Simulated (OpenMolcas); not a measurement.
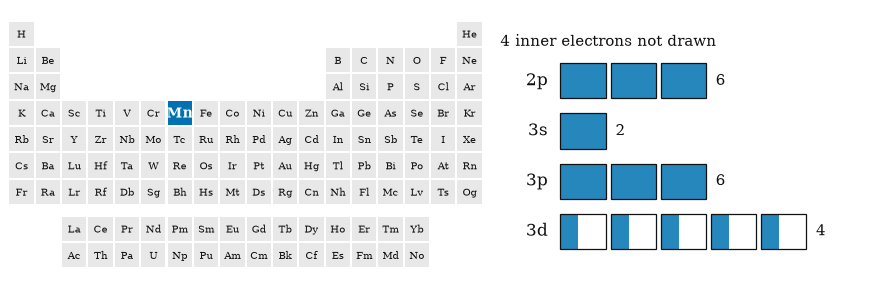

Left, the place of manganese in the periodic table; right, the outer shells of the leading configuration of the lowest level: a box for each of the 2l + 1 orbitals, shaded by the share of the shell that is filled, with the electron count at the right.

## Multiconfigurational calculation for Mn³⁺ (part 1 of 2)

Mn³⁺, among 6 point charges of −2 e at 1.71 Å, octahedron (Oh), whose field is part of the energies. Computed at this level: state-averaged CASSCF, active space 4 electrons in the shell 3d, basis ANO-RCC-VDZP, DKH2 scalar Hamiltonian, spin-orbit coupling by RASSI with atomic mean-field integrals (OpenMolcas).

Input file:
```
&GATEWAY
Coord
1

Mn 0.0 0.0 0.0
Basis=ANO-RCC-VDZP
Group=XYZ
NoMove
AngMom=0.0 0.0 0.0
AMFI
XField
3 Angstrom 0
1.710000 0.000000 0.000000 -2.000000
0.000000 1.710000 0.000000 -2.000000
0.000000 0.000000 1.710000 -2.000000
&SEWARD
&RASSCF
FileOrb=start.orb
Symmetry=1
Spin=5
nActEl=4 0 0
Inactive=3 6
Ras2=5 0
CIRoot=5 5 1
SDav=5
CIMx=300
Iter=120 100
PrWF=0.3
OrbListing=Nothing
MaxOrb=0
>>> COPY $Project.JobIph JOB001
&RASSCF
FileOrb=start.orb
Symmetry=1
Spin=3
nActEl=4 0 0
Inactive=3 6
Ras2=5 0
CIRoot=45 45 1
SDav=45
CIMx=300
Iter=120 100
PrWF=0.3
OrbListing=Nothing
MaxOrb=0
>>> COPY $Project.JobIph JOB002
&RASSCF
FileOrb=start.orb
Symmetry=1
Spin=1
nActEl=4 0 0
Inactive=3 6
Ras2=5 0
CIRoot=50 50 1
SDav=50
CIMx=300
Iter=120 100
PrWF=0.3
OrbListing=Nothing
MaxOrb=0
>>> COPY $Project.JobIph JOB003
&RASSI
NrOfJobIphs=3 5 45 50
1 2 3 4 5
1 2 3 4 5 6 7 8 9 10 11 12 13 14 15 16 17 18 19 20 21 22 23 24 25 26 27
28 29 30 31 32 33 34 35 36 37 38 39 40 41 42 43 44 45
1 2 3 4 5 6 7 8 9 10 11 12 13 14 15 16 17 18 19 20 21 22 23 24 25 26 27
28 29 30 31 32 33 34 35 36 37 38 39 40 41 42 43 44 45 46 47 48 49 50
IphNames
JOB001
JOB002
JOB003
EJob
SpinOrbit
DIPRint=1.0
SOCoupling=1000.0
Subsets=2
Property=9
'ANGMOM' 1 'ANGMOM' 2 'ANGMOM' 3 'MLTPL  1' 1 'MLTPL  1' 2 'MLTPL  1' 3
'AMFI' 1 'AMFI' 2 'AMFI' 3
SOProperty=3
'ANGMOM' 1 'ANGMOM' 2 'ANGMOM' 3
```

The file start.orb holds starting orbitals from an earlier step. A driver script formed the levels outside the program, from RASSI's spin-orbit matrix and the active-space energies, averaged over the components of each term or state.

Hardware: 1 CPU thread, shared host.

The program's output (extracts):
```
--- SEWARD ---
Basis set label: MN.ANO-RCC...5S4P2D1F.

      Electronic valence basis set:
      ------------------
      Associated Effective Charge  25.000000 au
      Associated Actual Charge     25.000000 au
      Nuclear Model: Point charge

      Shell  nPrim  nBasis  Cartesian Spherical Contaminant
         s      21       5        X
         p      15       4        X
         d      10       2                 X
         f       6       1                 X
                  Relativistic Douglas-Kroll-Hess integrals:
                    - DKH order of Hamiltonian: 2
                    - DKH order of Properties : 0
                  Atomic mean-field integrals
--- RASSCF ---
Wave function specifications:
      -----------------------------

      Number of closed shell electrons          18
      Number of electrons in active shells       4
      Max number of holes in RAS1 space          0
      Max nr of electrons in RAS3 space          0
      Number of inactive orbitals                9
      Number of active orbitals                  5
      Number of secondary orbitals              20
      Spin quantum number                      2.0
      State symmetry                             1
Orbital specifications:
      -----------------------

      Symmetry species                           1   2
                                                ag  au
      Frozen orbitals                            0   0
      Inactive orbitals                          3   6
      Active orbitals                            5   0
      RAS1 orbitals                              0   0
      RAS2 orbitals                              5   0
      RAS3 orbitals                              0   0
      Secondary orbitals                         7  13
      Deleted orbitals                           0   0
      Number of basis functions                 15  19
      Number of CSFs                             5
      Number of root(s) required                 5
      Iter CI   SX   CI       RASSCF       Energy    max ROT     max BLB   max BLB  Level Ln srch  Step   QN
          iter iter root      energy       change     param      element    value   shift minimum  type update
 Nr of preliminary CI iterations:   1
      Total energies have been shifted. Add                -1000.00 au
        1   1    6    0  -166.38813530    0.00E+00  -1.57E-01*   5  11 2 -3.35E-01*  0.46   0.00    SX    NO
        2   1    6    0  -166.54383166   -1.56E-01*  2.10E-02    4  10 2  1.61E-01*  0.68   0.00    SX    NO
        3   1    5    0  -166.55274400   -8.91E-03* -1.10E-02    8  15 1  1.68E-02*  0.63   0.00    SX    NO
        4   1    5    0  -166.55325498   -5.11E-04*  1.08E-03    6  12 2  9.03E-03*  0.64   0.00    SX    NO
        5   1    4    0  -166.55329157   -3.66E-05* -1.01E-03    6  13 1  1.33E-03*  0.64   1.06    QN   YES
        6   1    4    0  -166.55329475   -3.18E-06* -1.35E-04    8  15 1  1.64E-04*  0.64   1.13    QN   YES
        7   1    4    0  -166.55329480   -4.91E-08* -9.09E-06    4  10 2 -2.50E-05   0.64   1.04    QN   YES
        8   1    3    0  -166.55329480   -7.84E-10   4.42E-06    5  11 2 -6.02E-06   0.64   1.38    QN   YES
      Convergence after  8 iterations
        9   1    3    0  -166.55329480   -7.71E-11   4.42E-06    6   9 2  7.72E-07   0.64   1.38    QN   YES
      Natural orbitals and occupation numbers for root  1
      sym 1:   1.000000   0.000000   1.000000   1.000000   1.000000
      Natural orbitals and occupation numbers for root  2
      sym 1:   1.000000   1.000000   1.000000   1.000000   0.000000
      Natural orbitals and occupation numbers for root  3
      sym 1:   1.000000   1.000000   1.000000  -0.000000   1.000000
::    RASSCF root number  1 Total energy:  -1166.57376202
::    RASSCF root number  2 Total energy:  -1166.57376202
::    RASSCF root number  3 Total energy:  -1166.53964998
::    RASSCF root number  4 Total energy:  -1166.53964998
::    RASSCF root number  5 Total energy:  -1166.53964998
--- RASSCF ---
Wave function specifications:
      -----------------------------

      Number of closed shell electrons          18
      Number of electrons in active shells       4
      Max number of holes in RAS1 space          0
      Max nr of electrons in RAS3 space          0
      Number of inactive orbitals                9
      Number of active orbitals                  5
      Number of secondary orbitals              20
      Spin quantum number                      1.0
      State symmetry                             1
Orbital specifications:
      -----------------------

      Symmetry species                           1   2
                                                ag  au
      Frozen orbitals                            0   0
      Inactive orbitals                          3   6
      Active orbitals                            5   0
      RAS1 orbitals                              0   0
      RAS2 orbitals                              5   0
      RAS3 orbitals                              0   0
      Secondary orbitals                         7  13
      Deleted orbitals                           0   0
      Number of basis functions                 15  19
      Number of CSFs                            45
      Number of root(s) required                45
      Iter CI   SX   CI       RASSCF       Energy    max ROT     max BLB   max BLB  Level Ln srch  Step   QN
          iter iter root      energy       change     param      element    value   shift minimum  type update
 Nr of preliminary CI iterations:   1
      Total energies have been shifted. Add                -1000.00 au
        1   1    4    0  -166.39053850    0.00E+00  -1.36E-02    8  15 1 -1.82E-02*  0.63   0.00    SX    NO
        2   1    5    0  -166.39177370   -1.24E-03* -1.37E-03    5  10 2 -1.55E-02*  0.61   0.00    SX    NO
        3   1    5    0  -166.39187600   -1.02E-04*  1.13E-03    4  11 1 -1.47E-03*  0.61   0.00    SX    NO
        4   1    4    0  -166.39188562   -9.61E-06*  1.89E-04    5  10 2 -1.21E-03*  0.61   0.00    SX    NO
        5   1    4    0  -166.39188659   -9.73E-07*  1.64E-04    5  10 2 -1.89E-04*  0.61   1.37    QN   YES
        6   1    3    0  -166.39188671   -1.16E-07*  1.27E-05    8  15 1  2.00E-05   0.61   0.96    QN   YES
        7   1    3    0  -166.39188671   -8.39E-10  -1.96E-06    5  10 2  4.70E-06   0.61   1.02    QN   YES
      Convergence after  7 iterations
        8   1    3    0  -166.39188671   -2.66E-11  -1.96E-06    5  10 2  8.76E-07   0.61   1.02    QN   YES
      Natural orbitals and occupation numbers for root  1
      sym 1:   1.839208   0.123356   1.001305   0.997919   0.038212
      Natural orbitals and occupation numbers for root  2
      sym 1:   1.004696   0.038488   1.842774   0.993694   0.120348
      Natural orbitals and occupation numbers for root  3
      sym 1:   1.844640   0.038974   0.994810   1.003194   0.118382
::    RASSCF root number  1 Total energy:  -1166.49082820
::    RASSCF root number  2 Total energy:  -1166.49082820
::    RASSCF root number  3 Total energy:  -1166.49082820
::    RASSCF root number  4 Total energy:  -1166.46539590
::    RASSCF root number  5 Total energy:  -1166.46539590
::    RASSCF root number  6 Total energy:  -1166.46195009
::    RASSCF root number  7 Total energy:  -1166.46195009
::    RASSCF root number  8 Total energy:  -1166.46195009
::    RASSCF root number  9 Total energy:  -1166.45869598
::    RASSCF root number 10 Total energy:  -1166.45869598
::    RASSCF root number 11 Total energy:  -1166.45869598
::    RASSCF root number 12 Total energy:  -1166.44935823
::    RASSCF root number 13 Total energy:  -1166.44372467
::    RASSCF root number 14 Total energy:  -1166.43146052
::    RASSCF root number 15 Total energy:  -1166.43146052
::    RASSCF root number 16 Total energy:  -1166.43146052
::    RASSCF root number 17 Total energy:  -1166.42741921
::    RASSCF root number 18 Total energy:  -1166.42741921
::    RASSCF root number 19 Total energy:  -1166.42499533
::    RASSCF root number 20 Total energy:  -1166.42499533
::    RASSCF root number 21 Total energy:  -1166.42499533
::    RASSCF root number 22 Total energy:  -1166.41605308
::    RASSCF root number 23 Total energy:  -1166.41605308
::    RASSCF root number 24 Total energy:  -1166.41605308
::    RASSCF root number 25 Total energy:  -1166.39471361
::    RASSCF root number 26 Total energy:  -1166.39471361
::    RASSCF root number 27 Total energy:  -1166.39471361
::    RASSCF root number 28 Total energy:  -1166.39168585
::    RASSCF root number 29 Total energy:  -1166.39168585
::    RASSCF root number 30 Total energy:  -1166.39168585
--- RASSCF ---
Wave function specifications:
      -----------------------------

      Number of closed shell electrons          18
      Number of electrons in active shells       4
      Max number of holes in RAS1 space          0
      Max nr of electrons in RAS3 space          0
      Number of inactive orbitals                9
      Number of active orbitals                  5
      Number of secondary orbitals              20
      Spin quantum number                      0.0
      State symmetry                             1
Orbital specifications:
      -----------------------

      Symmetry species                           1   2
                                                ag  au
      Frozen orbitals                            0   0
      Inactive orbitals                          3   6
      Active orbitals                            5   0
      RAS1 orbitals                              0   0
      RAS2 orbitals                              5   0
      RAS3 orbitals                              0   0
      Secondary orbitals                         7  13
      Deleted orbitals                           0   0
      Number of basis functions                 15  19
      Number of CSFs                            50
      Number of root(s) required                50
      Iter CI   SX   CI       RASSCF       Energy    max ROT     max BLB   max BLB  Level Ln srch  Step   QN
          iter iter root      energy       change     param      element    value   shift minimum  type update
 Nr of preliminary CI iterations:   1
      Total energies have been shifted. Add                -1000.00 au
        1   1    3    0  -166.31185743    0.00E+00  -5.92E-03    8  15 1 -9.02E-03*  0.61   0.00    SX    NO
        2   1    5    0  -166.31216670   -3.09E-04*  6.79E-04    6  10 2 -7.67E-03*  0.60   0.00    SX    NO
        3   1    4    0  -166.31219233   -2.56E-05*  4.25E-04    8  15 1 -6.34E-04*  0.60   0.00    SX    NO
        4   1    4    0  -166.31219467   -2.34E-06* -5.61E-05    6  10 2 -6.00E-04*  0.60   0.00    SX    NO
        5   1    4    0  -166.31219490   -2.27E-07* -5.64E-05    6  10 2 -7.74E-05   0.60   1.31    QN   YES
        6   1    3    0  -166.31219492   -2.56E-08*  5.17E-06    8  15 1  8.10E-06   0.60   0.96    QN   YES
        7   1    3    0  -166.31219492   -1.50E-10  -7.62E-07    6  10 2  1.43E-06   0.60   1.03    QN   YES
      Convergence after  7 iterations
        8   1    3    0  -166.31219492   -2.05E-12  -7.62E-07    6  10 2  2.89E-07   0.60   1.03    QN   YES
      Natural orbitals and occupation numbers for root  1
      sym 1:   1.364000   0.710180   0.065998   1.751105   0.108717
      Natural orbitals and occupation numbers for root  2
      sym 1:   1.821575   0.840886   0.120343   1.164109   0.053087
      Natural orbitals and occupation numbers for root  3
      sym 1:   1.448767   0.673250   0.078353   1.700171   0.099459
::    RASSCF root number  1 Total energy:  -1166.43800899
::    RASSCF root number  2 Total energy:  -1166.43800899
::    RASSCF root number  3 Total energy:  -1166.43800899
::    RASSCF root number  4 Total energy:  -1166.43425357
::    RASSCF root number  5 Total energy:  -1166.43425357
::    RASSCF root number  6 Total energy:  -1166.41508591
::    RASSCF root number  7 Total energy:  -1166.41271537
::    RASSCF root number  8 Total energy:  -1166.41136381
::    RASSCF root number  9 Total energy:  -1166.41136381
::    RASSCF root number 10 Total energy:  -1166.41136381
::    RASSCF root number 11 Total energy:  -1166.40463091
::    RASSCF root number 12 Total energy:  -1166.40463091
::    RASSCF root number 13 Total energy:  -1166.40463091
::    RASSCF root number 14 Total energy:  -1166.38226087
::    RASSCF root number 15 Total energy:  -1166.38226087
::    RASSCF root number 16 Total energy:  -1166.37875232
::    RASSCF root number 17 Total energy:  -1166.37875232
::    RASSCF root number 18 Total energy:  -1166.37875232
::    RASSCF root number 19 Total energy:  -1166.36395955
::    RASSCF root number 20 Total energy:  -1166.36395955
::    RASSCF root number 21 Total energy:  -1166.36340732
::    RASSCF root number 22 Total energy:  -1166.34654447
::    RASSCF root number 23 Total energy:  -1166.34654447
::    RASSCF root number 24 Total energy:  -1166.34654447
::    RASSCF root number 25 Total energy:  -1166.33234087
::    RASSCF root number 26 Total energy:  -1166.33234087
::    RASSCF root number 27 Total energy:  -1166.33234087
::    RASSCF root number 28 Total energy:  -1166.31598577
::    RASSCF root number 29 Total energy:  -1166.31484719
::    RASSCF root number 30 Total energy:  -1166.31484719
```

(Continued in part 2.) Outcome of the run: converged.

Timing: the OpenMolcas run behind this took 47 s on one thread (processor not recorded).
